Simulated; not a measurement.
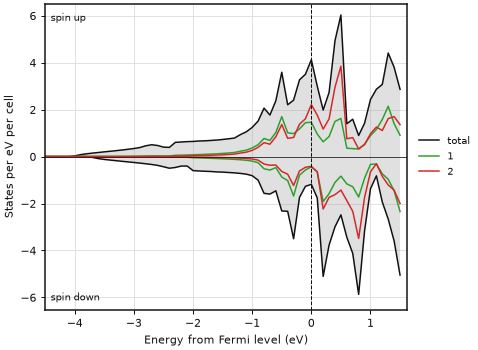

Density of states. Energies are counted from the Fermi level. The partial curves are projected on Löwdin-orthogonalised atomic shells. Spin-down states are drawn negative.

The material is RbYSc, space group P-6m2 (No. 187), 3 atoms in the cell.

Computed with an electronic-structure code: DFT PBE, scalar-relativistic, plane waves, PAW, spin-polarised, 12×12×14 k mesh, 420 eV cutoff, Gaussian smearing of 0.1 eV.

**The numbered curves are projections. Which is which? The candidates: Sc 3d, Y 4d.**

1 is Y 4d; 2 is Sc 3d.

**Metal or insulator, and how many states lie at the Fermi level?**

It is a metal. The density of states at the Fermi level is about 5.4 per eV and cell (mean within 0.25 eV), or 1.8 per atom.

The structure is an invented one, so it need not be a known or stable phase.

Time and hardware: the run behind this (3 atoms in its input, 2 SCF iterations) took 3.7 min (wall time) on one thread of Arm Neoverse V1, with a peak memory of 0.83 GiB. The host was shared, and the program was a development build.
